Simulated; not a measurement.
# ScSi2: 7 runs along one coordinate

System: ScSi2 (P6/mmm, 3 atoms in the cell).
Method: Kohn-Sham DFT of a periodic cell, PBE, all-electron LAPW, scalar-relativistic, no spin polarisation.

The 7 runs differ only in the geometry, by an even scaling of the cell at fixed fractional positions. The structure derives from an entry of the Crystallography Open Database.

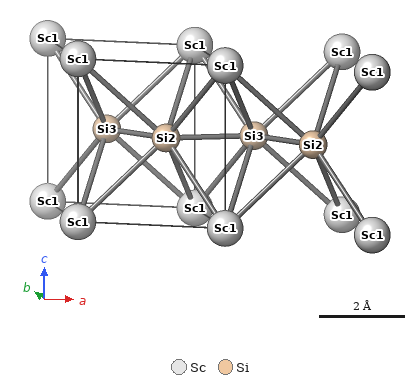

Figure 1. The structure of run 4 (ball-and-stick view of the cell of the calculation, repeated 2 × 1 × 1, seen slightly off an axis; atoms are numbered from 1 in the order of the input).

## Input of run 4
```yaml
crystal:
  lattice:
    - [3.66, 0.0, 0.0]
    - [-1.83, 3.1696529779, 0.0]
    - [0.0, 0.0, 3.87]
  atoms:
    - { symbol: Sc, position: [0.0, 0.0, 0.0] }
    - { symbol: Si, position: [0.6666666667, 0.3333333333, 0.5] }
    - { symbol: Si, position: [0.3333333333, 0.6666666667, 0.5] }
kpoints:
  mp_grid: { grid: [8, 8, 7] }
scf:
  occupations: { method: fermi_dirac, width: 0.05 }
hamiltonian:
  xc: pbe
  pseudopotentials: { kind: all_electron, lapw: { basis_error: 0.001 } }
output:
  forces: true
  stress: true
  eigenvalues: true
```

Command:
```bash
dft run input.yaml --threads 2 --pin off --max-ram 5120MiB --backend cpu --events-out ev --progress --plain --runs-dir out
```

Lattice vectors (Å) and fractional positions of run 4:
```
   3.660000    0.000000    0.000000
  -1.830000    3.169653    0.000000
   0.000000    0.000000    3.870000
Sc  0.000000  0.000000  0.000000
Si  0.666667  0.333333  0.500000
Si  0.333333  0.666667  0.500000
```

Run 2 differs from it as follows:
```diff
-    - [3.66, 0.0, 0.0]
-    - [-1.83, 3.1696529779, 0.0]
-    - [0.0, 0.0, 3.87]
+    - [3.6105344768, 0.0, 0.0]
+    - [-1.8052672384, 3.1268145782, 0.0]
+    - [0.0, 0.0, 3.8176962911]
```

## Results, with one run withheld

| run | volume per atom (Å³) | free energy per atom, from the lowest run given (meV) | pressure (GPa) |
| --- | --- | --- | --- |
| 1 | 14.067 | 286.67 | 38.57 |
| 2 | 14.367 | ? | ? |
| 3 | 14.666 | 160.68 | 29.16 |
| 4 | 14.965 | 110.11 | 25.05 |
| 5 | 15.265 | 66.89 | 21.29 |
| 6 | 15.564 | 30.37 | 17.86 |
| 7 | 15.863 | 0.00 | 14.72 |

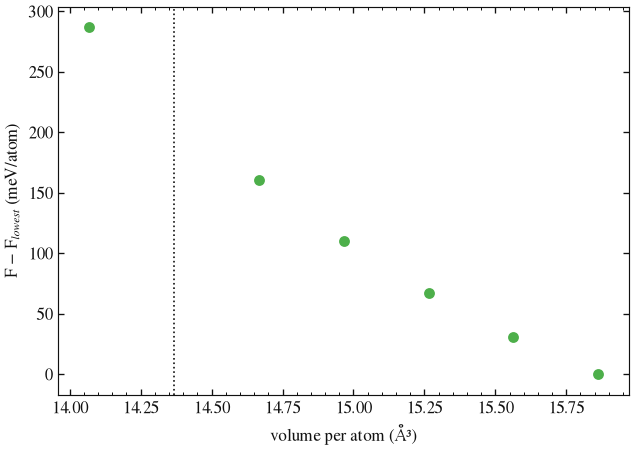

Figure 2. Free energy per atom of the runs given; the dotted line marks run 2.

What should run 2 give?

A cubic polynomial in V^(−2/3) (the Birch–Murnaghan form), fitted to the 6 runs given, misses them by at most 0.05 meV per atom. With x = V^(−2/3) − 0.16408 Å⁻², it reads F = 97.796 + 20596 x + 5.9729e+05 x² + 98246 x³ (meV per atom). At run 2 it gives 219.15 meV per atom, and the run itself gives 219.28. The slope of the fit gives a pressure −dF/dV of 33.63 GPa there, and the run prints 33.65 GPa. The fit has no minimum inside this range.

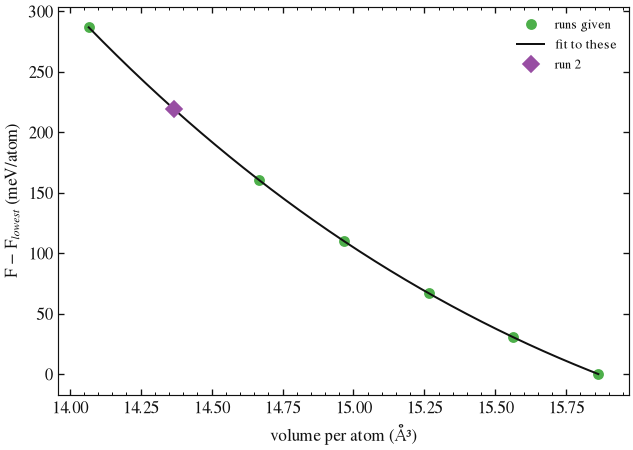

Figure 3. The fit and the withheld run.

## Output, shortened to warnings, some set-up lines, iterations and results (run 2)
```
Basis set: ecut = 312.67849048834574 eV, 551 PW (Γ), exchange–correlation at level 2
Symmetry: 24 space group operations
k-points: 40 of 448
Initial density: superposition of atomic densities (chi_scale 0.1, normalization cell, long waves kept (reshape's long-wave potential 0.00 eV rms))
[...]
SCF iter   1: F=—  HF=-36580.388821 eV  |F-HF|=—  |Δ(HF+E_count)|=         —  Δρ=4.03e-2  dr2=1.33e0  ethr=3.08e-3  ⟨swp⟩=2.0  Hψ=6875  notcnv=0
SCF iter   2: F=—  HF=-36580.108617 eV  |F-HF|=—  |Δ(HF+E_count)|=   2.80e-1  Δρ=2.22e-2  dr2=3.60e-1  ethr=3.08e-3  ⟨swp⟩=2.7  Hψ=3149  notcnv=0
SCF iter   3: F=—  HF=-36580.049304 eV  |F-HF|=—  |Δ(HF+E_count)|=   5.93e-2  Δρ=1.16e-2  dr2=1.28e-1  ethr=8.36e-4  ⟨swp⟩=2.0  Hψ=3047  notcnv=0
SCF iter   4: F=—  HF=-36580.021771 eV  |F-HF|=—  |Δ(HF+E_count)|=         —  Δρ=2.40e-3  dr2=2.35e-3  ethr=5.41e-6  ⟨swp⟩=2.0  Hψ=5389  notcnv=0
SCF iter   5: F=—  HF=-36580.020289 eV  |F-HF|=—  |Δ(HF+E_count)|=   1.48e-3  Δρ=5.58e-4  dr2=2.72e-4  ethr=5.41e-6  ⟨swp⟩=2.8  Hψ=3086  notcnv=0
SCF iter   6: F=—  HF=-36580.020237 eV  |F-HF|=—  |Δ(HF+E_count)|=   5.24e-5  Δρ=2.28e-4  dr2=4.05e-5  ethr=6.32e-7  ⟨swp⟩=2.0  Hψ=2999  notcnv=0
SCF iter   7: F=—  HF=-36580.020231 eV  |F-HF|=—  |Δ(HF+E_count)|=   5.68e-6  Δρ=3.89e-5  dr2=8.63e-7  ethr=9.41e-8  ⟨swp⟩=2.4  Hψ=3022  notcnv=0
SCF iter   8: F=—  HF=-36580.020231 eV  |F-HF|=—  |Δ(HF+E_count)|=   4.25e-7  Δρ=1.63e-5  dr2=2.11e-7  ethr=2.01e-9  ⟨swp⟩=2.4  Hψ=3016  notcnv=0
SCF iter   9: F=-36580.020231 eV  HF=-36580.020231 eV  |F-HF|=4.40e-9  |Δ(HF+E_count)|=   6.84e-8  Δρ=3.82e-6  dr2=1.08e-8  ethr=4.91e-10  ⟨swp⟩=2.4  Hψ=3017  notcnv=0
SCF 1 converged in 9 iterations: F = -36580.020231 eV  dr2 = 1.08e-8
SCF converged after 9 iterations
Free energy (F): -36580.020231 eV
Harris-Foulkes:  -36580.020231 eV  (|F-HF|=4.40e-9)
Internal energy: -36580.006122 eV  (E = F + TS)
E sigma→0 (E₀):  -36580.013176 eV
Entropy (-TS):   -0.014109 eV (-4.703 meV/atom)
Fermi energy:    14.569753 eV
--- Per-component energies (eV) ---
  E_band       = -4557.049304
  E_kinetic    = 36831.315414
  E_xc         = -2208.991753
  E_electrostatic = -71202.329784  (all electrons and nuclei)
  E_smearing   = -0.014109  (= −TS)
  E_closure    = 0.000000  (closes the sum)
  E_atoms      = -36564.707560  (free atoms, spherical and without spin; not in F)
  Σ components = -36580.020231   (vs F -36580.020231, Δ=0.00e0)
  Basis errors (estimates in eV, not in F): energy 3.9e-4 per atom: plane waves 3.7e-4 (2.2e-4 summed), levels above the bands 2.1e-26, relativity 2.3e-8, radial functions 1.9e-5, core shells 2.6e-13; eigenvalues (radial functions only) 3.2e-6; not estimated: angular momenta, meshes, grids; target …
--- Forces (eV/Å), atoms counted from 1 ---
  atom   1  Sc    -0.00000000    -0.00000000     0.00000000
  atom   2  Si    -0.00000000     0.00000000     0.00000000
  atom   3  Si     0.00000000    -0.00000000     0.00000000
  max |Σ_I F_I| component: 4.63e-18 eV/Å
--- Stress (GPa, compression-positive) ---
       47.960326      -0.000000       0.000000
        0.000000      47.960326       0.000000
        0.000000       0.000000       5.035080
  P = ⅓ Tr σ = 33.6519 GPa (336.519 kbar)
```

Cost: 7 timed runs behind this (PBE single point; inputs of 3 atoms) needed 5.5 to 6.5 s of wall time each (median 6.1 s), on 2 threads of Arm Neoverse V2. The hosts were shared, so the times are rough. The program was a development build.
